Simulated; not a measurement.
# V_O (site 1) (0) in a 30-atom cell of La2O3 (P-3m1), part 2 of 2

Aim: the structure, spin and electronic states of V_O (site 1) in La2O3 (P-3m1) with charge 0. The model is a cell of 30 host atoms with 1 O taken out.

Plane-wave PAW DFT, PBEsol; relaxation and single points of a defect supercell.

So far: Starting point; Geometry, PBEsol.

## (2) Geometry, PBEsol (continued)

Level of this step: plane-wave PAW DFT, PBEsol; relaxation of all atoms of a defect supercell; PAW set soft_1.

The steps of the relaxation:

```
step  energy less that of the first step (eV)  largest force component (eV/Å)
   1                                   0.0000                          1.5054
   2                                  -0.7068                          0.9556
   3                                  -0.8018                          0.7038
   4                                  -0.9864                          0.1738
   5                                  -1.0018                          0.0597
   6                                  -0.9722                          0.2393
   7                                  -1.0074                          0.0314
   8                                  -1.0081                          0.0238
   9                                  -1.0085                          0.0113
```

Relaxation step 6 was tried and not accepted.

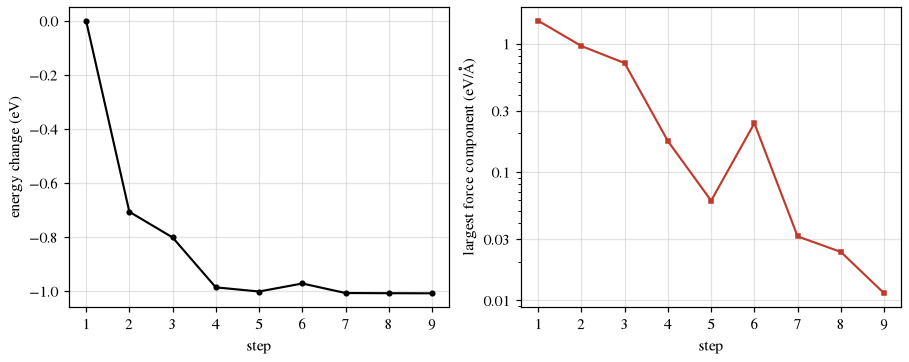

Energy and largest force along the relaxation.

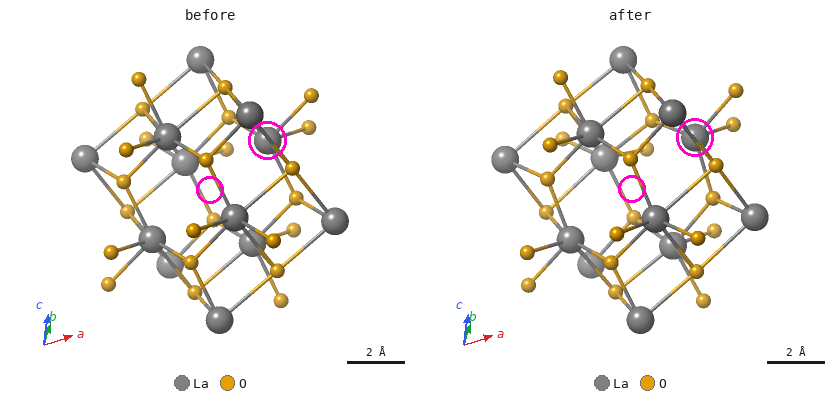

Before and after: the atoms that start within 5 Å of the centre. La14, which moves most, is ringed if it is among them. A ring with no atom in it marks the empty centre.

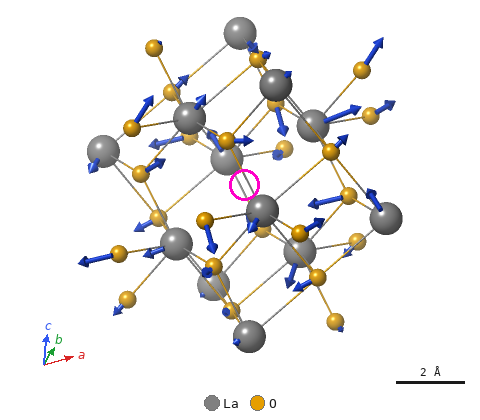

Displacements in the relaxation from the typed sites near the centre, exaggerated, the mean shift taken out; the longest in the cell stands for 0.22 Å. A ring marks the centre wherever it is empty.

The atoms that moved most (Å, from the sites as typed, ahead of the random displacement, the mean shift of all atoms taken out):

```
atom      dx      dy      dz  length
La14  -0.089   0.181   0.078   0.216
 O15   0.103  -0.151  -0.071   0.196
 O16  -0.177  -0.008  -0.079   0.194
La13   0.164  -0.019   0.046   0.172
 O24   0.036   0.147   0.060   0.163
 La4  -0.047  -0.128  -0.019   0.137
 O18   0.014   0.048   0.119   0.129
La11   0.045  -0.092  -0.059   0.118
```

The relaxed structure:

```xyz
29
Lattice="-1.9531 3.3829 6.0410 3.9062 0.0000 6.0410 5.8593 10.1486 0.0000" Properties=species:S:1:pos:R:3 pbc="T T T"
La    1.9418    1.1188    4.5972
La   -0.0029    4.5011    4.5257
La    3.9021    2.2377    7.5125
La    1.9048    5.5110    7.5106
O     1.9292    1.1135    2.1600
O     3.9583    4.5598    8.1073
O     0.0145    2.2655    3.8817
O     1.9390    5.5824    9.9052
O    -0.0031    0.0313   -0.0170
O     1.9799    3.3439    6.0595
La    3.9500    4.4186    4.5054
La    1.8972    7.8669    4.4760
La    6.0226    5.6192    7.5754
La    3.8164    9.2021    7.6075
O     4.0082    4.3604    2.0739
O     5.6815    7.8861    8.1061
O     1.9809    5.5555    3.9251
O     3.9195    9.0698   10.0686
O     1.9658    3.3110   -0.0708
La    5.8609    7.9927    4.5731
La    3.9024   11.3148    4.5815
La    7.7588    8.9847    7.5836
La    5.8839   12.4060    7.5245
O     5.8945    8.0405    2.2044
O     7.8153   11.2722    8.2029
O     3.8470    9.0699    3.9709
O     5.8613   12.4145    9.9616
O     3.9223    6.8290    0.0680
O     5.8387   10.1938    6.0565
```

The largest force component ends at 0.0113 eV/Å, within the tolerance of 0.02 eV/Å. The energy fell by 1.01 eV, counted from the randomly displaced start.

The atoms nearest to the centre after the run:

```
atom  distance (Å)
La20         2.735
La12         2.774
 La4         2.782
La11         2.805
La13         2.854
La14         2.898
 O16         2.945
 O15         2.947
```

## (3) Levels and charges at this geometry

The relaxed structure is kept and the sampling changed to a 2×2×2 shifted mesh. This run also reports how far each state near the gap is spread, and the spin density at the nuclei.

The sampling is now a 2×2×2 shifted mesh.

q0_M2.point/input.yaml

```yaml
crystal:
  checkpoint: "../q0_M2.relax.run"
  host: checkpoint
basis:
  ecutwfc: 420
  xc_grid: 2
hamiltonian:
  xc: pbesol
  pseudopotentials: { kind: paw, paw: { folder: soft_1 }, xc_functional: pbe }
kpoints:
  mp_grid: { grid: [2, 2, 2], shift: [0.5, 0.5, 0.5] }
magnetization:
  spin_polarized: true
  initial_magnetization: 2
  spin_locking: { lock_magnetization: hard }
scf:
  occupations: { method: fermi_dirac, width: 0.01 }
  max_iter: 80
output:
  forces: true
  eigenvalues: true
  charged_corrections:
    epsilon: [4.91, 4.91, 4.84]
    static_epsilon: [26.3, 26.3, 27.07]
    defect_position: [0.5, 0.5, 0.5]
  eigenstates: { localisation: true }
  populations: true
  efg: {}
  band_densities: [{ bands: [v1, v1] }, { bands: [c1, c1] }]
  write_density: true
  write_potential: true
  volumetric_format: npy
checkpoint:
  read: "../q0_M2.relax.run"
  write: "../q0_M2.point.run"
  compress: false
  write_wavefunctions: false
  write_every: 100000
```

Started as:

```
$ dft run input.yaml --threads 4 --pin off --max-ram 7536MiB --backend cpu --events-out ev --progress --plain --runs-dir out
```

Numbers of over 12 decimals in the logs are rounded to 6 here.

Output:

```text
[...]
crystal.checkpoint: the structure is that of <dir>, a `relax` run, at its step 9: its result, under pbesol at a charge of 0 e; 29 atoms read, 0 with a starting moment; crystal.structure_sha256 for this input is
La: projections on atomic orbitals take those of the free atom [Kr 4d10] 4f0 5s2 5p6 5d1 6s2, of charge +0.00 (hamiltonian.pseudopotentials.projection_atoms); the dataset's partial waves leave at most 1.9e-5 of an orbital's norm unspanned inside its sphere
La: output.efg is read without spin–orbit coupling, which moves field gradients at and beside such atoms by some per cent and up to a factor of two; PAW files take it under magnetization.noncollinear and magnetization.spin_orbit
[...]
Crystal: 29 atoms, lattice volume = 478.963 Å³
Basis set: ecut = 420 eV, 9291 PW (Γ), exchange–correlation on 100×100×160 points (8 copies of the dense FFT grid, shifted against one another)
Bands: 147, of which v1, the nominal top of the filled ones, is band 117 counted from 1 (116 counted from 0)
Symmetry: 1 space group operations
[...]
k-points: 4 of 8 (time reversal used)
[...]
Stability of the state it starts from, as read at its close in the collinear treatment: not read negative (Ritz values of 1 − χ₀K, real part plus size of imaginary part, from 1.1 to 1.5, by its mixing steps under no symmetry); [...]
Starting moments: Σ|m| = 2 μB on 29 of 29 sites; this step starts from the density that it was given
[...]
iter 1 solved again at ethr=7.70e-6 eV; its pass at ethr=3.10e-3 eV (dr2=1.80e-2 eV) is discarded
[...]
SCF iter  10: F=-83525.596542 eV  HF=-83525.596542 eV  |F-HF|=2.91e-11  |Δ(HF+E_count)|=   5.70e-9  Δρ=2.33e-7 (↑2.33e-7 ↓2.27e-7)  dr2=1.24e-9  dr2_m=2.99e-11  M=2.000 μB ∫|m|=2.036 μB  ethr=3.65e-12  ⟨swp⟩=8.0  Hψ=6069  notcnv=0
SCF 1 converged in 10 iterations: F = -83525.596542 eV  dr2 = 1.24e-9
[...]
SCF converged after 10 iterations
[...]
Magnetization: 2.0000 μB (118.0000 up, 116.0000 down)
Absolute magnetization: 2.0358 μB (∫|ρ↑−ρ↓|, with the PAW one-centre terms)
[...]
Per-site moments (μB) at R_I (Å): [(0.00408001, 0.963563), (0.00803004, 0.959267), (0.00304719, 0.965257), [... 26 left out ...]
Free energy (F): -83525.596542 eV
[...]
Internal energy: -83525.596542 eV  (E = F + TS)
E sigma→0 (E₀):  -83525.596542 eV
Entropy (-TS):   -0.000000 eV (-0.000 meV/atom)
Fermi energy:    13.206918 (↑ 13.451479, ↓ 11.348263) eV
[...]
--- Forces (eV/Å), atoms counted from 1 ---
  atom   1  La     0.00771006     0.01270731    -0.06162671
  atom   2  La     0.02097798    -0.04168123    -0.03953612
  [... 1 atom left out ...]
  atom   4  La     0.03103747     0.09345170     0.02135981
  [... 1 atom left out ...]
  atom   6  O     -0.02445438    -0.11849256    -0.01965825
  [... 4 atoms left out ...]
  atom  11  La    -0.00239032    -0.09930329    -0.01579495
  atom  12  La     0.01954285    -0.01533160     0.02719596
  atom  13  La    -0.12828263     0.00565728    -0.10240363
  atom  14  La     0.05914772    -0.03165867    -0.10042039
  atom  15  O      0.01139342     0.05174842     0.05003977
  atom  16  O      0.03186491     0.02090715     0.15976173
  [... 1 atom left out ...]
  atom  18  O     -0.00741043     0.07690304    -0.12130648
  [... 1 atom left out ...]
  atom  20  La     0.06362552    -0.05064584    -0.02819052
  [... 9 atoms left out ...]
  max |Σ_I F_I| component: 6.50e-6 eV/Å
--- PAW observables at the nuclei: V_zz in 10²¹ V/m², potentials from the cell's mean, atoms counted from 1 ---
  [... 6 lines on atoms farther from the defect left out ...]
  atom   4  La V_zz =   +16.806182   η = 0.1707   by run symmetry: allowed
            electrostatic potential = -9879.556740 V   contact ρ = 2430040.727957 e/Å³   contact ρ_s (e/Å³): all electrons +1.572635, valence +1.627204
  [... 2 lines on atoms farther from the defect left out ...]
  atom   6  O  V_zz =    +1.329243   η = 0.3748   by run symmetry: allowed
[...]
atom  11  La V_zz =   +16.363776   η = 0.2255   by run symmetry: allowed
[...]
atom  12  La V_zz =   +16.692092   η = 0.2514   by run symmetry: allowed
[...]
atom  13  La V_zz =   +16.240581   η = 0.2346   by run symmetry: allowed
[...]
atom  14  La V_zz =   +18.704250   η = 0.3109   by run symmetry: allowed
[...]
atom  15  O  V_zz =    +1.737387   η = 0.8354   by run symmetry: allowed
[...]
atom  16  O  V_zz =    -1.556080   η = 0.9932   by run symmetry: allowed
[...]
atom  18  O  V_zz =    +1.893795   η = 0.5389   by run symmetry: allowed
[...]
atom  20  La V_zz =   +13.791851   η = 0.3448   by run symmetry: allowed
[...]
--- Band table (eV; the first three rows and the last of 8) ---
[...]
[... further k-points left out ...]
--- Löwdin populations: 29 sites ---
  site symbol       q [e]    m [muB]
     0     La     10.2171     0.0157
     1     La     10.2252     0.0217
  [... 1 atom left out ...]
     3     La     10.2996     0.1662
  [... 1 atom left out ...]
     5      O      6.4682     0.0024
  [... 4 atoms left out ...]
    10     La     10.2917     0.2552
    11     La     10.2984     0.2812
    12     La     10.3185     0.3109
    13     La     10.3349     0.3095
    14      O      6.4275     0.0114
    15      O      6.4463     0.0097
  [... 1 atom left out ...]
    17      O      6.4311     0.0197
  [... 1 atom left out ...]
    19     La     10.2896     0.2492
  [... 9 atoms left out ...]
  spilling = 0.002359 (of n_electrons = 234.000000)
--- Band densities, each state counted as filled ---
  window                                       electrons  max residual (eV)  cut levels
  bands: [v1, v1]                    1.000000 + 1.000000             2.3e-4           0
  bands: [c1, c1]                    1.000000 + 1.000000             1.2e-4           0
```

Elapsed: 72 s, on 4 threads of Arm Neoverse V1, shared host; peak memory 1.9 GiB.

In the SCF lines HF is the Harris–Foulkes energy and dr2 the Hartree energy of the density residual, in eV; the loop may stop once dr2 is under the threshold and the program's other checks hold. Hψ counts applications of the Hamiltonian.

Under PBEsol at a 2×2×2 shifted mesh the largest force component on this structure is 0.16 eV/Å, so it isn't at rest in these settings.

From eigenstates.tsv, first k-point; energies on the run's zero. The participation number counts the atoms that a state is spread over, of 29; bands count from 0.

```
spin  band  energy (eV)  occupation  participation  largest share on  share
down   110        9.336        1.00           11.9                O9   0.21
down   111        9.360        1.00           13.0               O28   0.16
down   112        9.392        1.00           14.8                O9   0.14
down   113        9.478        1.00           12.3                O9   0.16
down   114        9.527        1.00           19.2                O6   0.09
down   115        9.604        1.00           17.2                O9   0.13
down   116       13.092        0.00           12.3              La12   0.12
down   117       13.490        0.00           25.5              La14   0.06
down   118       13.751        0.00           24.8              La11   0.07
down   119       13.857        0.00           24.2              La12   0.06
down   120       13.946        0.00           23.8              La11   0.07
  up   112        9.379        1.00           14.8                O9   0.14
  up   113        9.469        1.00           12.6                O9   0.15
  up   114        9.514        1.00           19.1                O6   0.09
  up   115        9.588        1.00           16.7                O9   0.13
  up   116       11.942        1.00           11.5              La12   0.13
  up   117       13.000        1.00           15.6              La14   0.10
  up   118       13.598        0.00           23.5              La11   0.07
  up   119       13.761        0.00           23.8              La12   0.06
  up   120       13.818        0.00           19.0              La12   0.10
  up   121       13.927        0.00           20.6               La4   0.10
  up   122       13.953        0.00           18.4              La11   0.10
```

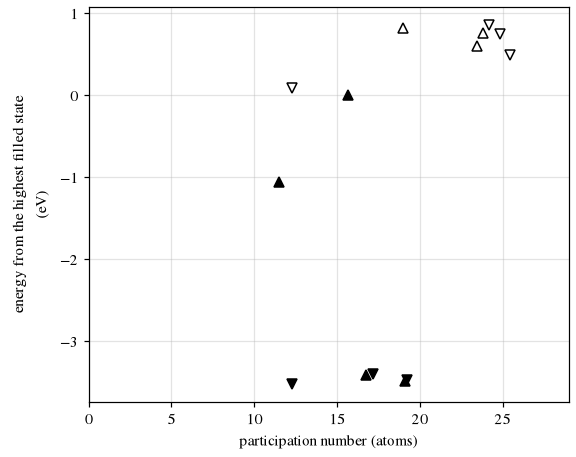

States next to the filling edge at the first k-point: energy against spread. Filled marks are occupied, open marks empty; triangles up and down are the spins.

Under PBEsol at the first k-point of a 2×2×2 shifted mesh, the highest filled state is spin up, spread over 16 of 29 atoms, and the lowest empty one, 0.09 eV above it, is spin down, spread over 12 of 29 atoms.

Löwdin populations of the atoms near the centre, and their excess over far atoms of the same element, which can also hold differences between inequivalent host sites (the log counts sites from 0):

```
atom  distance from the centre (Å)  electrons  excess
La20                          2.74     10.290   0.064
La12                          2.77     10.298   0.073
 La4                          2.78     10.300   0.074
La11                          2.81     10.292   0.067
La13                          2.85     10.318   0.093
La14                          2.90     10.335   0.110
 O16                          2.94      6.446  -0.027
 O15                          2.95      6.427  -0.045
```

The largest moments in the atoms' spheres: La14 0.06, La13 0.06, La12 0.06, La20 0.05, La11 0.05, La22 0.03 μB.

Contact couplings A = (2/3) μ0 ge μB gN μN ρs / (2S h), for each element's most abundant magnetic isotope:

```
atom  isotope  distance from the centre (Å)  contact spin density (e/Å³)  A (MHz)
La12    139La                          2.77                         2.20    103.5
La11    139La                          2.81                         2.06     97.0
La20    139La                          2.74                         1.80     84.8
 La4    139La                          2.78                         1.57     74.1
La13    139La                          2.85                         1.48     70.0
La14    139La                          2.90                         1.47     69.5
 La2    139La                          4.77                        0.355     16.7
La21    139La                          4.78                        0.166      7.8
La23    139La                          6.13                        0.157      7.4
 O18      17O                          3.01                       0.0991     -4.5
```

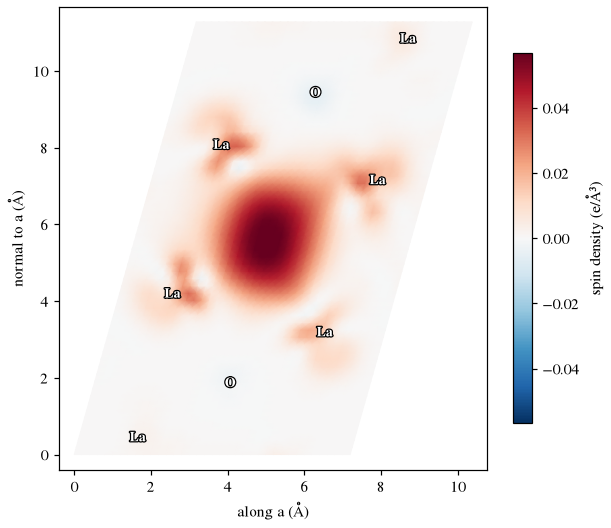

Spin density in the ac plane at fractional y = 0.500, through the centre, with atoms of La and O within 0.45 Å of it.

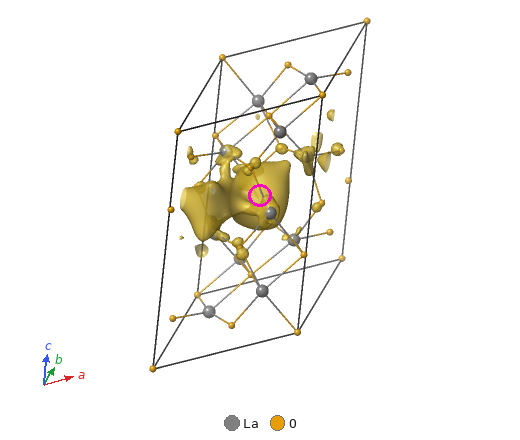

Surface of spin density = 0.021 e/Å³, which holds about 50 % of the integral of its size. A ring marks the centre wherever it is empty. Bonds to atoms that aren't drawn are left out.

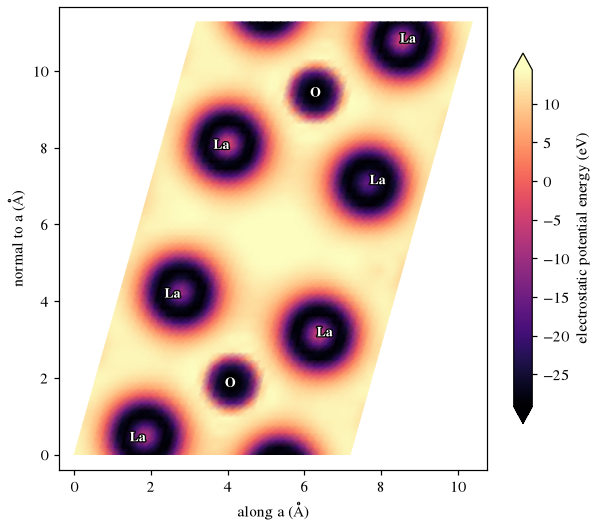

Electrostatic potential energy in the ac plane at fractional y = 0.500, through the centre, with atoms of La and O within 0.45 Å of it. With pseudopotentials it is smooth inside the atoms' cores, unlike the true potential.

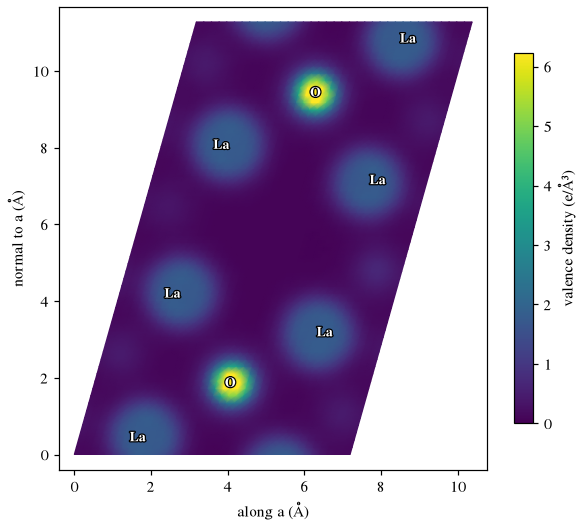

Valence density in the ac plane at fractional y = 0.500, through the centre, with atoms of La and O within 0.45 Å of it. It is the smooth field of the valence electrons, not physical close to the nuclei.

From the caveats of place-levels on the PBEsol run of this state at a 2×2×2 shifted mesh, each cut to its opening words:

- charge 0 (2 μB): its sublattices stand up to 0.0420 Å off the host's, which by the two runs' forces adds about -0.02 eV to its energy against the host's, and moves the band [...]
- charge 0 (2 μB): its moments are held at its close (magnetization.spin_locking), by a field of 0.115 eV a Bohr magneton, and its energy and levels are of the state that this [...]

## (4) Results

* charge: 0
* total moment: 2.00 μB, locked in the input
* energy over the lowest state of this charge, uncorrected: 0.55 eV
* energy gained in the first finished relaxation of this state as set up: 1.01 eV, from the randomly displaced start
* largest displacement from the ideal sites: 0.22 Å
* atoms nearest to the centre: La 2.74, La 2.77, La 2.78, La 2.81, La 2.85, La 2.90, O 2.94, O 2.95 Å
* highest filled state at the first k-point: spin up, spread over 16 of 29 atoms
* lowest empty state at the first k-point: 0.09 eV above it, spin down, spread over 12 of 29 atoms

At charge 0 the cell relaxes by 1.01 eV from its start (a figure that depends in part on that start) in its first finished relaxation; after the last one (PBEsol) atoms stand up to 0.22 Å from the ideal sites; at the first k-point the highest filled state is spread over 16 of 29 atoms and the lowest empty one lies 0.09 eV above it. place-levels (PBEsol) holds charge 0 at 0 μB (lowest) and 2 μB (0.55 eV over the lowest), and puts (+1/0) at 3.04 eV and (0/−1) at 3.76 eV above the valence top, with a gap of 3.78 eV. Another run of this charge, with another spin or start, lies 0.55 eV lower under PBEsol at a 2×2×2 shifted mesh, so this is not the ground state. The energy fell by 1.008 eV from the randomly displaced start; against the sites as typed, La14 ends farthest off, by 0.22 Å, once the mean shift is taken out. Limits: the images are only 6.8 Å apart; PBEsol makes the gap too small and tends to spread out bound carriers; spin–orbit coupling, which can matter with heavy atoms, is left out; force components of up to 0.16 eV/Å remain in a run at the final settings.

[Logs are printed without paths, hosts, clocks, repeated set-up lines and the standing remarks that a program may print on its own settings, such as how far it seeks lower states.]

[Hosts, paths, dates, database ids (printed as entryN), source tags and the programs' standing remarks are cut or masked in the printed files.]

[A defect's name tells the site on which it was built; relaxed atoms can leave that site.]

[For some hosts the program warned that the k-mesh of the response run may be too coarse for force constants and the static dielectric constant; such warnings are not shown here.]
